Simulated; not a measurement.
# BCl2 (doublet): B3LYP, wB97X-V over a scan of the distance B1–Cl2, cc-pVDZ

Aim: run BCl2 (doublet) with these functionals over a scan of the distance B1–Cl2, and hold them against the top wave-function level at the same points.

The runs use an electronic-structure code, Gaussian basis; cc-pVDZ, all electrons in the functionals.

The runs, in order: B3LYP, wB97X-V, at 1.409 Å; 1.548 Å; 1.720 Å; 1.937 Å; 2.114 Å; 2.342 Å; 2.696 Å; 3.219 Å; 3.817 Å; 4.543 Å; 5.709 Å.

36 further runs of the same task are left out: 12 for a known fault of the program, 1 for a mislabelled method, 18 that didn't finish, 5 set aside as unsound or not needed.

## (1) The system

The geometry derives from a PBE0/def2-TZVP stationary point (not a proven minimum). One bond is set to the value named and the two fragments are kept rigid.

3 atoms, charge 0, spin multiplicity 2.

Atoms are counted from 1 here; the program's logs count them from 0.

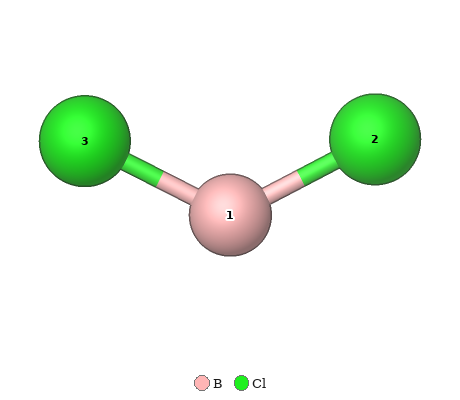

The geometry (boron pink, chlorine green); atoms are numbered from 1 in the order of the file.

No dispersion term is added; wB97X-V holds VV10 nonlocal correlation. B3LYP takes the VWN-RPA correlation.

The geometry shown and the zero of energy belong to the point 1.720 Å. The yardstick, UCCSDT(Q), and other wave-function levels (R restricted, U unrestricted, valence and pair active spaces) come from earlier runs.

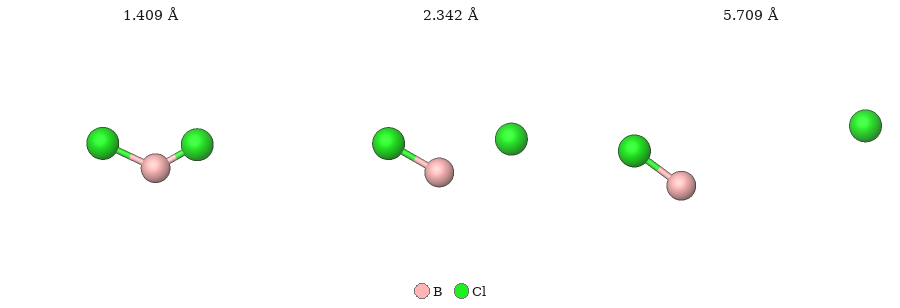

Three points of the scan; sticks are drawn by distance.

## (2) B3LYP, 1.409 Å

in.yaml reads:

```yaml
crystal:
  periodic: [false, false, false]
  atoms:
    - {symbol: B, position_ang: [0.000000, -0.622255, -0.119911]}
    - {symbol: Cl, position_ang: [0.000000, 0.023601, -1.372169]}
    - {symbol: Cl, position_ang: [0.000000, 0.166149, 1.408735]}
basis:
  gaussian: {orbitals: cc-pVDZ}
magnetization: {spin_polarized: true, initial_magnetization: 1}
hamiltonian: {xc: {name: B3LYP}}
```

Started as:

```sh
> dft run in.yaml --threads 1 --pin off --events-out ev --progress --plain --max-ram 2393MiB
```

Standard output:

```text
Functional definition: B3LYP
  name "B3LYP"
  cite "Stephens, Devlin, Chabalowski & Frisch, J. Phys. Chem. 98, 11623 (1994) doi:10.1021/j100096a001"
  cite "Becke, Phys. Rev. A 38, 3098 (1988) doi:10.1103/PhysRevA.38.3098"
  cite "Lee, Yang & Parr, Phys. Rev. B 37, 785 (1988) doi:10.1103/PhysRevB.37.785"
  cite "Vosko, Wilk & Nusair, Can. J. Phys. 58, 1200 (1980) doi:10.1139/p80-159"
  parameter a0 = 0.2
  parameter ax = 0.72
  parameter ac = 0.81
  exchange = (1 - a0 - ax)*slater_x + ax*b88_x + a0*exact_x
  correlation = (1 - ac)*vwn_rpa_c + ac*lyp_c
521 factors; integrals over basis functions are off by at most 9.4e-4 eV
mean field evaluation 1: about -25719.0208 eV, gradient 1.3e1 eV
mean field evaluation 2: about -25718.8624 eV, gradient 1.5e1 eV
mean field evaluation 4: about -25720.1214 eV, gradient 6.0e-1 eV
mean field evaluation 8: about -25720.2461 eV, gradient 4.1e-2 eV
mean field evaluation 16: about -25720.2461 eV, gradient 2.3e-5 eV
mean field -25720.24608138 eV, -945.2016096818 hartree, gradient 2.3e-5 eV, S^2 0.751905; 0 other end points of the search recorded, 0 dependent functions left out
reference -25720.24626254 eV, -945.2016163392 hartree; 20, 19 occupied and 30, 31 virtual orbitals, 521 factors
Total energy: -25720.24626254 eV, -945.2016163392 hartree
```

It took 1.9 s on 1 thread of Arm Neoverse V1, shared host.

From the report: ⟨S²⟩ of the determinant 0.752 (pure doublet: 0.75).

## (3) B3LYP, 1.548 Å

in.yaml reads:

```yaml
crystal:
  periodic: [false, false, false]
  atoms:
    - {symbol: B, position_ang: [0.000000, -0.649898, -0.066314]}
    - {symbol: Cl, position_ang: [0.000000, 0.059673, -1.442110]}
    - {symbol: Cl, position_ang: [0.000000, 0.138506, 1.462332]}
basis:
  gaussian: {orbitals: cc-pVDZ}
magnetization: {spin_polarized: true, initial_magnetization: 1}
hamiltonian: {xc: {name: B3LYP}}
```

Launched as before.

Standard output, cut to the lines that bear on the results:

```text
Functional definition: B3LYP
  name "B3LYP"
  cite "Stephens, Devlin, Chabalowski & Frisch, J. Phys. Chem. 98, 11623 (1994) doi:10.1021/j100096a001"
  cite "Becke, Phys. Rev. A 38, 3098 (1988) doi:10.1103/PhysRevA.38.3098"
  cite "Lee, Yang & Parr, Phys. Rev. B 37, 785 (1988) doi:10.1103/PhysRevB.37.785"
  cite "Vosko, Wilk & Nusair, Can. J. Phys. 58, 1200 (1980) doi:10.1139/p80-159"
[...]
521 factors; integrals over basis functions are off by at most 9.7e-4 eV
[...]
mean field -25722.04081108 eV, -945.2675647819 hartree, gradient 7.5e-5 eV, S^2 0.752016; 0 other end points of the search recorded, 0 dependent functions left out
reference -25722.04099589 eV, -945.2675715733 hartree; 20, 19 occupied and 30, 31 virtual orbitals, 521 factors
Total energy: -25722.04099589 eV, -945.2675715733 hartree
```

Run time: 1.9 s. Hardware: 1 thread of Arm Neoverse V1, shared host.

From the report: ⟨S²⟩ of the determinant 0.752 (pure doublet: 0.75).

## (4) B3LYP, 1.720 Å

in.yaml reads:

```yaml
crystal:
  periodic: [false, false, false]
  atoms:
    - {symbol: B, position_ang: [0.000000, -0.684100, 0.000000]}
    - {symbol: Cl, position_ang: [0.000000, 0.104304, -1.528646]}
    - {symbol: Cl, position_ang: [0.000000, 0.104304, 1.528646]}
basis:
  gaussian: {orbitals: cc-pVDZ}
magnetization: {spin_polarized: true, initial_magnetization: 1}
hamiltonian: {xc: {name: B3LYP}}
```

The command is unchanged.

Standard output, cut to the lines that bear on the results:

```text
Functional definition: B3LYP
  name "B3LYP"
  cite "Stephens, Devlin, Chabalowski & Frisch, J. Phys. Chem. 98, 11623 (1994) doi:10.1021/j100096a001"
  cite "Becke, Phys. Rev. A 38, 3098 (1988) doi:10.1103/PhysRevA.38.3098"
  cite "Lee, Yang & Parr, Phys. Rev. B 37, 785 (1988) doi:10.1103/PhysRevB.37.785"
  cite "Vosko, Wilk & Nusair, Can. J. Phys. 58, 1200 (1980) doi:10.1139/p80-159"
[...]
521 factors; integrals over basis functions are off by at most 1.0e-3 eV
[...]
mean field -25722.67529160 eV, -945.2908815109 hartree, gradient 8.6e-5 eV, S^2 0.752218; 0 other end points of the search recorded, 0 dependent functions left out
reference -25722.67547879 eV, -945.2908883898 hartree; 20, 19 occupied and 30, 31 virtual orbitals, 521 factors
Total energy: -25722.67547879 eV, -945.2908883898 hartree
```

It took 1.8 s on 1 thread of Arm Neoverse V1, shared host.

From the report: ⟨S²⟩ of the determinant 0.752 (pure doublet: 0.75).

## (5) B3LYP, 1.937 Å

in.yaml reads:

```yaml
crystal:
  periodic: [false, false, false]
  atoms:
    - {symbol: B, position_ang: [0.000000, -0.727258, 0.083679]}
    - {symbol: Cl, position_ang: [0.000000, 0.160623, -1.637842]}
    - {symbol: Cl, position_ang: [0.000000, 0.061146, 1.612325]}
basis:
  gaussian: {orbitals: cc-pVDZ}
magnetization: {spin_polarized: true, initial_magnetization: 1}
hamiltonian: {xc: {name: B3LYP}}
```

Same command.

Standard output, cut to the lines that bear on the results:

```text
Functional definition: B3LYP
  name "B3LYP"
  cite "Stephens, Devlin, Chabalowski & Frisch, J. Phys. Chem. 98, 11623 (1994) doi:10.1021/j100096a001"
  cite "Becke, Phys. Rev. A 38, 3098 (1988) doi:10.1103/PhysRevA.38.3098"
  cite "Lee, Yang & Parr, Phys. Rev. B 37, 785 (1988) doi:10.1103/PhysRevB.37.785"
  cite "Vosko, Wilk & Nusair, Can. J. Phys. 58, 1200 (1980) doi:10.1139/p80-159"
[...]
521 factors; integrals over basis functions are off by at most 1.0e-3 eV
[...]
mean field -25722.39435003 eV, -945.2805570984 hartree, gradient 1.6e-5 eV, S^2 0.752706; 0 other end points of the search recorded, 0 dependent functions left out
reference -25722.39453908 eV, -945.2805640460 hartree; 20, 19 occupied and 30, 31 virtual orbitals, 521 factors
Total energy: -25722.39453908 eV, -945.2805640460 hartree
```

Wall time 1.8 s (1 thread of Arm Neoverse V1, shared host).

From the report: ⟨S²⟩ of the determinant 0.753 (pure doublet: 0.75).

From 1.720 Å: +6.5 kcal/mol.

## (6) B3LYP, 2.114 Å

in.yaml reads:

```yaml
crystal:
  periodic: [false, false, false]
  atoms:
    - {symbol: B, position_ang: [0.000000, -0.762457, 0.151928]}
    - {symbol: Cl, position_ang: [0.000000, 0.206556, -1.726903]}
    - {symbol: Cl, position_ang: [0.000000, 0.025947, 1.680574]}
basis:
  gaussian: {orbitals: cc-pVDZ}
magnetization: {spin_polarized: true, initial_magnetization: 1}
hamiltonian: {xc: {name: B3LYP}}
```

The command is unchanged.

Standard output, cut to the lines that bear on the results:

```text
Functional definition: B3LYP
  name "B3LYP"
  cite "Stephens, Devlin, Chabalowski & Frisch, J. Phys. Chem. 98, 11623 (1994) doi:10.1021/j100096a001"
  cite "Becke, Phys. Rev. A 38, 3098 (1988) doi:10.1103/PhysRevA.38.3098"
  cite "Lee, Yang & Parr, Phys. Rev. B 37, 785 (1988) doi:10.1103/PhysRevB.37.785"
  cite "Vosko, Wilk & Nusair, Can. J. Phys. 58, 1200 (1980) doi:10.1139/p80-159"
[...]
521 factors; integrals over basis functions are off by at most 1.1e-3 eV
[...]
mean field -25721.86410546 eV, -945.2610709700 hartree, gradient 4.8e-5 eV, S^2 0.753791; 0 other end points of the search recorded, 0 dependent functions left out
reference -25721.86429726 eV, -945.2610780184 hartree; 20, 19 occupied and 30, 31 virtual orbitals, 521 factors
Total energy: -25721.86429726 eV, -945.2610780184 hartree
```

It took 1.9 s on 1 thread of Arm Neoverse V1, shared host.

From the report: ⟨S²⟩ of the determinant 0.754 (pure doublet: 0.75).

From 1.720 Å: +18.7 kcal/mol.

## (7) B3LYP, 2.342 Å

in.yaml reads:

```yaml
crystal:
  periodic: [false, false, false]
  atoms:
    - {symbol: B, position_ang: [0.000000, -0.807799, 0.239843]}
    - {symbol: Cl, position_ang: [0.000000, 0.265725, -1.841626]}
    - {symbol: Cl, position_ang: [0.000000, -0.019395, 1.768489]}
basis:
  gaussian: {orbitals: cc-pVDZ}
magnetization: {spin_polarized: true, initial_magnetization: 1}
hamiltonian: {xc: {name: B3LYP}}
```

Launched as before.

Standard output, cut to the lines that bear on the results:

```text
Functional definition: B3LYP
  name "B3LYP"
  cite "Stephens, Devlin, Chabalowski & Frisch, J. Phys. Chem. 98, 11623 (1994) doi:10.1021/j100096a001"
  cite "Becke, Phys. Rev. A 38, 3098 (1988) doi:10.1103/PhysRevA.38.3098"
  cite "Lee, Yang & Parr, Phys. Rev. B 37, 785 (1988) doi:10.1103/PhysRevB.37.785"
  cite "Vosko, Wilk & Nusair, Can. J. Phys. 58, 1200 (1980) doi:10.1139/p80-159"
[...]
522 factors; integrals over basis functions are off by at most 1.1e-3 eV
[...]
mean field -25721.13941501 eV, -945.2344390871 hartree, gradient 8.2e-5 eV, S^2 0.758499; 0 other end points of the search recorded, 0 dependent functions left out
reference -25721.13961247 eV, -945.2344463436 hartree; 20, 19 occupied and 30, 31 virtual orbitals, 522 factors
Total energy: -25721.13961247 eV, -945.2344463436 hartree
```

It took 1.8 s on 1 thread of Arm Neoverse V1, shared host.

From the report: ⟨S²⟩ of the determinant 0.758 (pure doublet: 0.75).

From 1.720 Å: +35.4 kcal/mol.

## (8) B3LYP, 2.696 Å

in.yaml reads:

```yaml
crystal:
  periodic: [false, false, false]
  atoms:
    - {symbol: B, position_ang: [0.000000, -0.878199, 0.376341]}
    - {symbol: Cl, position_ang: [0.000000, 0.357592, -2.019748]}
    - {symbol: Cl, position_ang: [0.000000, -0.089795, 1.904987]}
basis:
  gaussian: {orbitals: cc-pVDZ}
magnetization: {spin_polarized: true, initial_magnetization: 1}
hamiltonian: {xc: {name: B3LYP}}
```

Same command.

Standard output, cut to the lines that bear on the results:

```text
Functional definition: B3LYP
  name "B3LYP"
  cite "Stephens, Devlin, Chabalowski & Frisch, J. Phys. Chem. 98, 11623 (1994) doi:10.1021/j100096a001"
  cite "Becke, Phys. Rev. A 38, 3098 (1988) doi:10.1103/PhysRevA.38.3098"
  cite "Lee, Yang & Parr, Phys. Rev. B 37, 785 (1988) doi:10.1103/PhysRevB.37.785"
  cite "Vosko, Wilk & Nusair, Can. J. Phys. 58, 1200 (1980) doi:10.1139/p80-159"
[...]
523 factors; integrals over basis functions are off by at most 6.1e-4 eV
[...]
mean field -25720.25797210 eV, -945.2020466578 hartree, gradient 3.6e-5 eV, S^2 0.780587; 3 other end points of the search recorded, 0 dependent functions left out
reference -25720.25817778 eV, -945.2020542161 hartree; 20, 19 occupied and 30, 31 virtual orbitals, 523 factors
Total energy: -25720.25817778 eV, -945.2020542161 hartree
```

Run time: 2.6 s. Hardware: 1 thread of Arm Neoverse V1, shared host.

From the report: ⟨S²⟩ of the determinant 0.781 (pure doublet: 0.75).

From 1.720 Å: +55.7 kcal/mol.

## (9) B3LYP, 3.219 Å

in.yaml reads:

```yaml
crystal:
  periodic: [false, false, false]
  atoms:
    - {symbol: B, position_ang: [0.000000, -0.982207, 0.578003]}
    - {symbol: Cl, position_ang: [0.000000, 0.493316, -2.282905]}
    - {symbol: Cl, position_ang: [0.000000, -0.193803, 2.106649]}
basis:
  gaussian: {orbitals: cc-pVDZ}
magnetization: {spin_polarized: true, initial_magnetization: 1}
hamiltonian: {xc: {name: B3LYP}}
```

The command is unchanged.

Standard output, cut to the lines that bear on the results:

```text
Functional definition: B3LYP
  name "B3LYP"
  cite "Stephens, Devlin, Chabalowski & Frisch, J. Phys. Chem. 98, 11623 (1994) doi:10.1021/j100096a001"
  cite "Becke, Phys. Rev. A 38, 3098 (1988) doi:10.1103/PhysRevA.38.3098"
  cite "Lee, Yang & Parr, Phys. Rev. B 37, 785 (1988) doi:10.1103/PhysRevB.37.785"
  cite "Vosko, Wilk & Nusair, Can. J. Phys. 58, 1200 (1980) doi:10.1139/p80-159"
[...]
523 factors; integrals over basis functions are off by at most 6.2e-4 eV
[...]
mean field -25719.63003020 eV, -945.1789702184 hartree, gradient 1.1e-5 eV, S^2 0.777335; 4 other end points of the search recorded, 0 dependent functions left out
reference -25719.63024032 eV, -945.1789779403 hartree; 20, 19 occupied and 30, 31 virtual orbitals, 523 factors
Total energy: -25719.63024032 eV, -945.1789779403 hartree
```

Wall time 3.1 s (1 thread of Arm Neoverse V1, shared host).

From the report: ⟨S²⟩ of the determinant 0.777 (pure doublet: 0.75).

From 1.720 Å: +70.2 kcal/mol.

## (10) B3LYP, 3.817 Å

in.yaml reads:

```yaml
crystal:
  periodic: [false, false, false]
  atoms:
    - {symbol: B, position_ang: [0.000000, -1.101130, 0.808585]}
    - {symbol: Cl, position_ang: [0.000000, 0.648503, -2.583800]}
    - {symbol: Cl, position_ang: [0.000000, -0.312726, 2.337231]}
basis:
  gaussian: {orbitals: cc-pVDZ}
magnetization: {spin_polarized: true, initial_magnetization: 1}
hamiltonian: {xc: {name: B3LYP}}
```

The command is unchanged.

Standard output, cut to the lines that bear on the results:

```text
Functional definition: B3LYP
  name "B3LYP"
  cite "Stephens, Devlin, Chabalowski & Frisch, J. Phys. Chem. 98, 11623 (1994) doi:10.1021/j100096a001"
  cite "Becke, Phys. Rev. A 38, 3098 (1988) doi:10.1103/PhysRevA.38.3098"
  cite "Lee, Yang & Parr, Phys. Rev. B 37, 785 (1988) doi:10.1103/PhysRevB.37.785"
  cite "Vosko, Wilk & Nusair, Can. J. Phys. 58, 1200 (1980) doi:10.1139/p80-159"
[...]
524 factors; integrals over basis functions are off by at most 6.3e-4 eV
[...]
mean field -25719.36960301 eV, -945.1693996958 hartree, gradient 4.0e-6 eV, S^2 0.757439; 5 other end points of the search recorded, 0 dependent functions left out
reference -25719.36982440 eV, -945.1694078317 hartree; 20, 19 occupied and 30, 31 virtual orbitals, 524 factors
Total energy: -25719.36982440 eV, -945.1694078317 hartree
```

Run time: 4.2 s. Hardware: 1 thread of Arm Neoverse V1, shared host.

From the report: ⟨S²⟩ of the determinant 0.757 (pure doublet: 0.75).

From 1.720 Å: +76.2 kcal/mol.

## (11) B3LYP, 4.543 Å

in.yaml reads:

```yaml
crystal:
  periodic: [false, false, false]
  atoms:
    - {symbol: B, position_ang: [0.000000, -1.245508, 1.088522]}
    - {symbol: Cl, position_ang: [0.000000, 0.836908, -2.949100]}
    - {symbol: Cl, position_ang: [0.000000, -0.457104, 2.617168]}
basis:
  gaussian: {orbitals: cc-pVDZ}
magnetization: {spin_polarized: true, initial_magnetization: 1}
hamiltonian: {xc: {name: B3LYP}}
```

The command is unchanged.

Standard output, cut to the lines that bear on the results:

```text
Functional definition: B3LYP
  name "B3LYP"
  cite "Stephens, Devlin, Chabalowski & Frisch, J. Phys. Chem. 98, 11623 (1994) doi:10.1021/j100096a001"
  cite "Becke, Phys. Rev. A 38, 3098 (1988) doi:10.1103/PhysRevA.38.3098"
  cite "Lee, Yang & Parr, Phys. Rev. B 37, 785 (1988) doi:10.1103/PhysRevB.37.785"
  cite "Vosko, Wilk & Nusair, Can. J. Phys. 58, 1200 (1980) doi:10.1139/p80-159"
[...]
523 factors; integrals over basis functions are off by at most 6.3e-4 eV
[...]
mean field -25719.26486327 eV, -945.1655505813 hartree, gradient 4.6e-6 eV, S^2 0.752276; 6 other end points of the search recorded, 0 dependent functions left out
reference -25719.26509671 eV, -945.1655591601 hartree; 20, 19 occupied and 30, 31 virtual orbitals, 523 factors
Total energy: -25719.26509671 eV, -945.1655591601 hartree
```

Run time: 6 s. Hardware: 1 thread of Arm Neoverse V1, shared host.

From the report: ⟨S²⟩ of the determinant 0.752 (pure doublet: 0.75).

From 1.720 Å: +78.6 kcal/mol.

## (12) B3LYP, 5.709 Å

in.yaml reads:

```yaml
crystal:
  periodic: [false, false, false]
  atoms:
    - {symbol: B, position_ang: [0.000000, -1.477389, 1.538117]}
    - {symbol: Cl, position_ang: [0.000000, 1.139498, -3.535795]}
    - {symbol: Cl, position_ang: [0.000000, -0.688985, 3.066763]}
basis:
  gaussian: {orbitals: cc-pVDZ}
magnetization: {spin_polarized: true, initial_magnetization: 1}
hamiltonian: {xc: {name: B3LYP}}
```

Launched as before.

Standard output, cut to the lines that bear on the results:

```text
Functional definition: B3LYP
  name "B3LYP"
  cite "Stephens, Devlin, Chabalowski & Frisch, J. Phys. Chem. 98, 11623 (1994) doi:10.1021/j100096a001"
  cite "Becke, Phys. Rev. A 38, 3098 (1988) doi:10.1103/PhysRevA.38.3098"
  cite "Lee, Yang & Parr, Phys. Rev. B 37, 785 (1988) doi:10.1103/PhysRevB.37.785"
  cite "Vosko, Wilk & Nusair, Can. J. Phys. 58, 1200 (1980) doi:10.1139/p80-159"
[...]
523 factors; integrals over basis functions are off by at most 6.3e-4 eV
[...]
mean field -25719.23207107 eV, -945.1643454902 hartree, gradient 3.8e-6 eV, S^2 0.751821; 5 other end points of the search recorded, 0 dependent functions left out
reference -25719.23233239 eV, -945.1643550937 hartree; 20, 19 occupied and 30, 31 virtual orbitals, 523 factors
Total energy: -25719.23233239 eV, -945.1643550937 hartree
```

It took 6 s on 1 thread of Arm Neoverse V1, shared host.

From the report: ⟨S²⟩ of the determinant 0.752 (pure doublet: 0.75).

From 1.720 Å: +79.4 kcal/mol.

## (13) wB97X-V, 1.409 Å

in.yaml reads:

```yaml
crystal:
  periodic: [false, false, false]
  atoms:
    - {symbol: B, position_ang: [0.000000, -0.622255, -0.119911]}
    - {symbol: Cl, position_ang: [0.000000, 0.023601, -1.372169]}
    - {symbol: Cl, position_ang: [0.000000, 0.166149, 1.408735]}
basis:
  gaussian: {orbitals: cc-pVDZ}
magnetization: {spin_polarized: true, initial_magnetization: 1}
hamiltonian: {xc: {name: wB97X-V}}
```

Same command.

Standard output, cut to the lines that bear on the results:

```text
Functional definition: wB97X-V
  name "wB97X-V"
  cite "Mardirossian & Head-Gordon, Phys. Chem. Chem. Phys. 16, 9904 (2014) doi:10.1039/C3CP54374A"
  cite "Becke, J. Chem. Phys. 107, 8554 (1997) doi:10.1063/1.475007"
  cite "Vydrov & Van Voorhis, J. Chem. Phys. 133, 244103 (2010) doi:10.1063/1.3521275"
[...]
      + integral(e_c_pw_opposite_spin*poly(b97_u_opposite, cos0, cos1)) + vv10(b, c)
521 factors; integrals over basis functions are off by at most 9.4e-4 eV
125 factors; integrals over basis functions are off by at most 1.5e-5 eV
[...]
mean field -25715.47464854 eV, -945.0262627591 hartree, gradient 2.3e-5 eV, S^2 0.751912; 0 other end points of the search recorded, 0 dependent functions left out
reference -25715.47464797 eV, -945.0262627381 hartree; 20, 19 occupied and 30, 31 virtual orbitals, 521 factors
Total energy: -25715.47464797 eV, -945.0262627381 hartree
```

Wall time 6 s (1 thread of Arm Neoverse V1, shared host).

From the report: ⟨S²⟩ of the determinant 0.752 (pure doublet: 0.75).

## (14) wB97X-V, 1.548 Å

in.yaml reads:

```yaml
crystal:
  periodic: [false, false, false]
  atoms:
    - {symbol: B, position_ang: [0.000000, -0.649898, -0.066314]}
    - {symbol: Cl, position_ang: [0.000000, 0.059673, -1.442110]}
    - {symbol: Cl, position_ang: [0.000000, 0.138506, 1.462332]}
basis:
  gaussian: {orbitals: cc-pVDZ}
magnetization: {spin_polarized: true, initial_magnetization: 1}
hamiltonian: {xc: {name: wB97X-V}}
```

The command is unchanged.

Standard output, cut to the lines that bear on the results:

```text
Functional definition: wB97X-V
  name "wB97X-V"
  cite "Mardirossian & Head-Gordon, Phys. Chem. Chem. Phys. 16, 9904 (2014) doi:10.1039/C3CP54374A"
  cite "Becke, J. Chem. Phys. 107, 8554 (1997) doi:10.1063/1.475007"
  cite "Vydrov & Van Voorhis, J. Chem. Phys. 133, 244103 (2010) doi:10.1063/1.3521275"
[...]
      + integral(e_c_pw_opposite_spin*poly(b97_u_opposite, cos0, cos1)) + vv10(b, c)
521 factors; integrals over basis functions are off by at most 9.7e-4 eV
125 factors; integrals over basis functions are off by at most 1.5e-5 eV
[...]
mean field -25717.27966745 eV, -945.0925959807 hartree, gradient 2.0e-5 eV, S^2 0.751918; 0 other end points of the search recorded, 0 dependent functions left out
reference -25717.27966683 eV, -945.0925959576 hartree; 20, 19 occupied and 30, 31 virtual orbitals, 521 factors
Total energy: -25717.27966683 eV, -945.0925959576 hartree
```

Run time: 6.5 s. Hardware: 1 thread of Arm Neoverse V1, shared host.

From the report: ⟨S²⟩ of the determinant 0.752 (pure doublet: 0.75).

## (15) wB97X-V, 1.720 Å

in.yaml reads:

```yaml
crystal:
  periodic: [false, false, false]
  atoms:
    - {symbol: B, position_ang: [0.000000, -0.684100, 0.000000]}
    - {symbol: Cl, position_ang: [0.000000, 0.104304, -1.528646]}
    - {symbol: Cl, position_ang: [0.000000, 0.104304, 1.528646]}
basis:
  gaussian: {orbitals: cc-pVDZ}
magnetization: {spin_polarized: true, initial_magnetization: 1}
hamiltonian: {xc: {name: wB97X-V}}
```

Same command.

Standard output, cut to the lines that bear on the results:

```text
Functional definition: wB97X-V
  name "wB97X-V"
  cite "Mardirossian & Head-Gordon, Phys. Chem. Chem. Phys. 16, 9904 (2014) doi:10.1039/C3CP54374A"
  cite "Becke, J. Chem. Phys. 107, 8554 (1997) doi:10.1063/1.475007"
  cite "Vydrov & Van Voorhis, J. Chem. Phys. 133, 244103 (2010) doi:10.1063/1.3521275"
[...]
      + integral(e_c_pw_opposite_spin*poly(b97_u_opposite, cos0, cos1)) + vv10(b, c)
521 factors; integrals over basis functions are off by at most 1.0e-3 eV
126 factors; integrals over basis functions are off by at most 1.4e-5 eV
[...]
mean field -25717.89562422 eV, -945.1152319745 hartree, gradient 4.2e-5 eV, S^2 0.752014; 0 other end points of the search recorded, 0 dependent functions left out
reference -25717.89562354 eV, -945.1152319492 hartree; 20, 19 occupied and 30, 31 virtual orbitals, 521 factors
Total energy: -25717.89562354 eV, -945.1152319492 hartree
```

Wall time 6.5 s (1 thread of Arm Neoverse V1, shared host).

From the report: ⟨S²⟩ of the determinant 0.752 (pure doublet: 0.75).

(Continued in part 2 of 2.)
